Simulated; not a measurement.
## Run report: MoS2, single-point calculation

MoS2 (R-3m, 3 atoms in the cell), computed with DFT, PBE, plane waves, PAW, no spin polarisation.

The structure derives from an entry of the Crystallography Open Database. Figures and captions count atoms from 1; the log counts them from 0 in places.

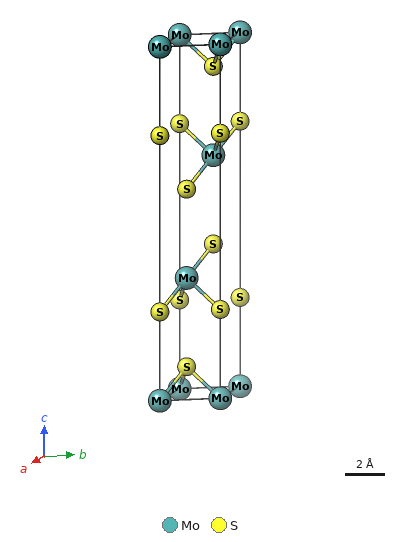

**Figure 1.** The structure as given in the input (ball-and-stick view of the cell 3 times as large as that of the calculation, set on its symmetry axes, seen slightly off an axis). Near neighbours in the crystal (not all of them lie inside the picture): Mo has 6 S at 2.42 Å; S has 3 Mo at 2.42 Å.

## Input
```yaml
crystal:
  lattice:
    - [1.6078590702, 0.928297867, 6.2864253795]
    - [-1.6078590702, 0.928297867, 6.2864253795]
    - [0.0, -1.856595734, 6.2864253795]
  atoms:
    - { symbol: Mo, position: [0.0, 0.0, 0.0] }
    - { symbol: S, position: [0.7490867719, 0.7490867719, 0.7490867719] }
    - { symbol: S, position: [0.2509132281, 0.2509132281, 0.2509132281] }
basis:
  ecutwfc: 500
kpoints:
  mp_grid: { grid: [18, 18, 18] }
hamiltonian:
  xc: pbe
scf:
  occupations: { method: gaussian, width: 0.1 }
  lower_state_search: "off"
  initial_density: { chi_scale: 0.3 }
output:
  forces: true
  eigenvalues: true
  stress: true
```

Run as:
```bash
dft run input.yaml --threads 1 --pin off --max-ram 2560MiB --backend cpu --events-out ev --progress --plain --runs-dir out
```

## The program's output
```
basis.fft_grid_basis auto: the FFT boxes are laid along the combinations [[1, 0, -1], [0, 1, -1], [0, 0, 1]] of the cell's own vectors, 3.216, 3.216 and 6.555 Å long. The dense box has 24×24×48 points. Along the cell's own vectors, as sized, it would have 48×48×48, 4.00 times as many. Of the 12 symmetry operations that the crystal satisfies within crystal.symmetry.tolerance (time reversal apart; of a slab, those that keep its plane) the dense box along the cell's own vectors carries 12, and the one as laid loses 8 of those. basis.fft_grid_basis: typed keeps the cell's own vectors: state it where this run's energies or levels are differenced outside the engine with another run's, or held beside a run that keeps those vectors.
Engine: dft, x86_64-unknown-linux-gnu
Pseudopotentials: kind: paw
Pseudopotential: Mo, paw, valence charge 14, recommended cutoff 420 eV (normal), Mo.paw
Pseudopotential: S, paw, valence charge 6, recommended cutoff 420 eV (normal), S.paw
Functional definition: PBE
  parameter kappa = 0.804
  parameter beta = 0.06672455060314922
  exchange = pbe_x(kappa = kappa, mu = beta*pi^2/3)
  correlation = pbe_c(beta = beta)
Crystal: 3 atoms, lattice volume = 56.298 Å³
Basis set: ecut = 500 eV, 1415 PW (Γ), FFT grids on a1−a3, a2−a3, a3, exchange–correlation on 48×48×96 points (8 copies of the dense FFT grid, shifted against one another)
Bands: 17, of which v1, the nominal top of the filled ones, is band 13 counted from 1 (12 counted from 0)
Symmetry: 12 space group operations
Space group: R-3m (ITA 166), of the structure as read, at distance tolerance 3.8e-5 Å
k-points: 580 of 5832
Non-local potential: Mo, projectors of the file, l = 0: 3, l = 1: 2, l = 2: 2, l = 3: 1
Non-local potential: S, projectors of the file, l = 0: 2, l = 1: 2, l = 2: 2
PAW form: soft (Blöchl's): semilocal exchange-correlation on the pseudo side does not see the compensation charge
PAW one-centre angular grid: Mo, 590 points (default); XC on 64 Gauss nodes
PAW one-centre angular grid: S, 110 points (default); XC on 64 Gauss nodes
Initial density: superposition of atomic densities (chi_scale 0.3, normalization cell, long waves kept (reshape's long-wave potential 0.24 eV rms))
Initial wavefunctions: pseudopotential atomic-orbital guess
Functional: x = pbe(κ = 0.804, μ = 0.2195149727645171), c = pbe(β = 0.06672455060314922)
SCF iter   1: F=—  HF=-6763.822083 eV  |F-HF|=—  |Δ(HF+E_count)|=         —  Δρ=6.75e-2  dr2=1.19e1  ethr=3.10e-3  ⟨swp⟩=6.0  Hψ=55143  notcnv=0
preconditioner: auto → Kerker (q_TF=auto, 2.399 Å⁻¹)  [metal: Δε(μ)=0.093 eV  Ē_g=7.630 eV  σ=0.100 eV  W_gap=0.49  n_scr=16 (ndim 8)  ℏωp=21.0 eV  f_vac=0.006  D(μ)=0.40/eV (n_scr^D=2)]
SCF iter   2: F=—  HF=-6762.811477 eV  |F-HF|=—  |Δ(HF+E_count)|=    1.01e0  Δρ=3.97e-2  dr2=4.99e0  ethr=3.10e-3  ⟨swp⟩=2.5  Hψ=17096  notcnv=0
SCF iter   3: F=—  HF=-6762.009021 eV  |F-HF|=—  |Δ(HF+E_count)|=   8.02e-1  Δρ=9.51e-3  dr2=1.94e-1  ethr=3.10e-3  ⟨swp⟩=3.0  Hψ=17457  notcnv=0
SCF iter   4: F=—  HF=-6761.976748 eV  |F-HF|=—  |Δ(HF+E_count)|=   3.23e-2  Δρ=4.03e-3  dr2=1.92e-2  ethr=7.46e-4  ⟨swp⟩=2.0  Hψ=16332  notcnv=0
SCF iter   5: F=—  HF=-6761.979621 eV  |F-HF|=—  |Δ(HF+E_count)|=   2.87e-3  Δρ=1.56e-3  dr2=2.13e-3  ethr=7.40e-5  ⟨swp⟩=2.2  Hψ=13885  notcnv=0
SCF iter   6: F=—  HF=-6761.981168 eV  |F-HF|=—  |Δ(HF+E_count)|=   1.55e-3  Δρ=2.78e-4  dr2=4.98e-5  ethr=8.18e-6  ⟨swp⟩=2.0  Hψ=15034  notcnv=0
SCF iter   7: F=—  HF=-6761.981260 eV  |F-HF|=—  |Δ(HF+E_count)|=   9.25e-5  Δρ=7.32e-5  dr2=3.12e-6  ethr=1.92e-7  ⟨swp⟩=2.0  Hψ=14761  notcnv=0
SCF iter   8: F=—  HF=-6761.981269 eV  |F-HF|=—  |Δ(HF+E_count)|=   9.28e-6  Δρ=1.91e-5  dr2=3.06e-7  ethr=1.20e-8  ⟨swp⟩=2.1  Hψ=15249  notcnv=0
SCF iter   9: F=-6761.981270 eV  HF=-6761.981270 eV  |F-HF|=5.52e-9  |Δ(HF+E_count)|=   3.65e-7  Δρ=4.25e-6  dr2=1.22e-8  ethr=3.85e-10  ⟨swp⟩=6.8  Hψ=48994  notcnv=0
SCF 1 converged in 9 iterations: F = -6761.981270 eV  dr2 = 1.22e-8
  greatest PAW one-centre occupation: 0.998 electrons in one spin orbital (limit 2), on the Mo atom at site 0 (counted from 0), in its partial waves of l = 0
```

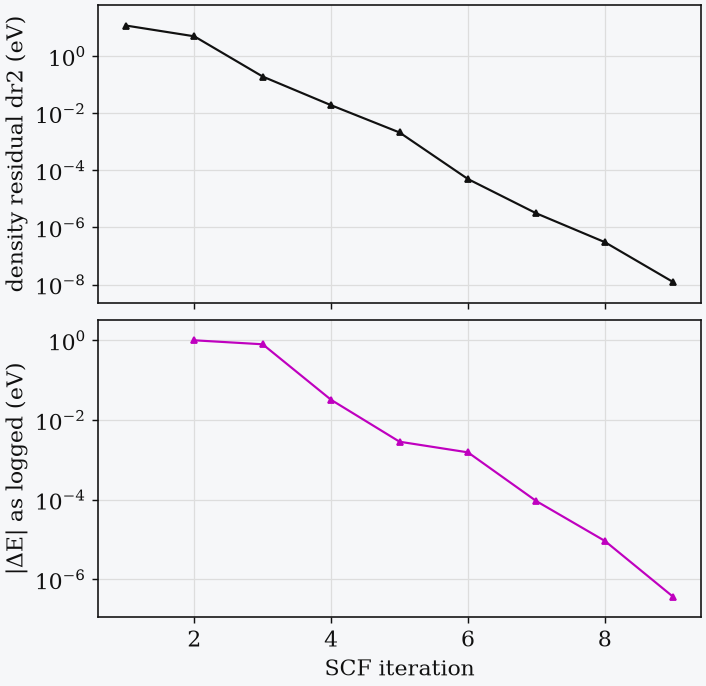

**Figure 2.** Convergence of the self-consistent field: density residual dr2 and size of the energy change against the SCF iteration. The residual falls at every step.

```
SCF converged after 9 iterations
Free energy (F): -6761.981270 eV
Harris-Foulkes:  -6761.981270 eV  (|F-HF|=5.52e-9)
Internal energy: -6761.976832 eV  (E = F + TS)
E sigma→0 (E₀):  -6761.979051 eV
Entropy (-TS):   -0.004438 eV (-1.479 meV/atom)
Fermi energy:    10.308609 eV
--- Per-component energies (eV) ---
  E_band       = -175.388647
  E_kinetic    = 654.595056
  E_local      = -2058.637291  (includes V_loc(G=0)·N_el)
  E_nonlocal   = 199.412127
  E_hartree    = 793.244409
  E_xc         = -377.686712
  E_vxc        = -403.903073  (∫ρ·V_xc dr)
  E_paw        = -4401.533279  (= ΣΔE_a)
  E_vpaw       = -153.344459  (= ΣTr[D̂ρ^β])
  E_aug_tail   = 0.000008  (compensation charges beyond the density's cutoff)
  E_ewald      = -1571.371151
  E_smearing   = -0.004438  (= −TS)
  E_closure    = -0.000000  (closes the sum)
  Σ components = -6761.981270   (vs F -6761.981270, Δ=0.00e0)
--- Forces (eV/Å), atoms counted from 1 ---
  atom   1  Mo    -0.00000000     0.00000000     0.00000000
  atom   2  S      0.00000000     0.00000000     0.22130936
  atom   3  S     -0.00000000    -0.00000000    -0.22130936
  max |Σ_I F_I| component: 2.78e-17 eV/Å
--- Stress (GPa, compression-positive) ---
        0.278055       0.000000       0.000000
        0.000000       0.278055      -0.000000
        0.000000      -0.000000       2.763794
  P = ⅓ Tr σ = 1.1066 GPa (11.066 kbar)
--- Band table (eV; the first three rows and the last of 580) ---
  k-point 0: bands = ["-51.5048", "-25.5365", "-25.4935", "-25.4935", "-4.5725", "-3.1225", "3.5821", "6.3077", "6.3077", "8.4746", "9.1806", "9.3456", "9.3456", "10.0185", "10.0185", "13.4989", "13.4989"]
  k-point 1: bands = ["-51.5038", "-25.5345", "-25.5039", "-25.4959", "-4.5247", "-3.1129", "3.6451", "6.1796", "6.3348", "8.5392", "8.9927", "9.1230", "9.2293", "10.1384", "10.2398", "13.3387", "13.4662"]
  k-point 2: bands = ["-51.5010", "-25.5337", "-25.5285", "-25.5027", "-4.3845", "-3.0845", "3.8270", "5.8861", "6.4051", "8.2668", "8.6767", "8.7699", "9.2481", "10.3066", "10.5876", "13.0344", "13.3928"]
  k-point 579: bands = ["-51.5048", "-25.5366", "-25.4935", "-25.4935", "-4.3720", "-3.4408", "4.4179", "6.3213", "6.3213", "6.6427", "9.3537", "9.3537", "9.9388", "9.9388", "10.1644", "13.5887", "13.5887"]
```

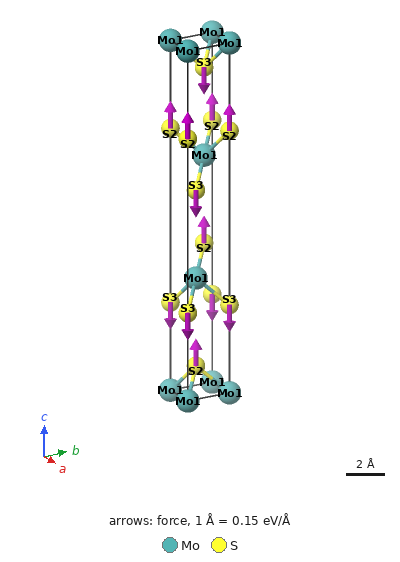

**Figure 3.** Forces on the atoms as pink arrows (ball-and-stick view of the cell 3 times as large as that of the calculation, set on its symmetry axes, seen slightly off an axis; atoms are numbered from 1 in the order of the input). The largest act on S2, S3 (0.22 eV/Å). The geometry is not a stationary point of this energy.

## Summary

```csv
quantity,value
outcome,converged
space group (tolerance 0.01 Å),R-3m (166)
electrons treated,26
free energy,−6761.9813 eV
Fermi energy,10.309 eV
gap on the k-point mesh,none (metallic)
pressure,1.11 GPa
largest force (length of the vector),0.221 eV/Å
hardware,"1 thread of Intel Xeon @ 2.50GHz (Skylake/Cascade Lake), 32 GiB of memory available, shared host"
wall time,42 s
peak memory,0.79 GiB
```

## Notes

Settings chosen away from the usual ones: scf.lower_state_search set to off; hamiltonian.xc set to pbe (from r2scan); scf.initial_density.chi_scale set to 0.3.
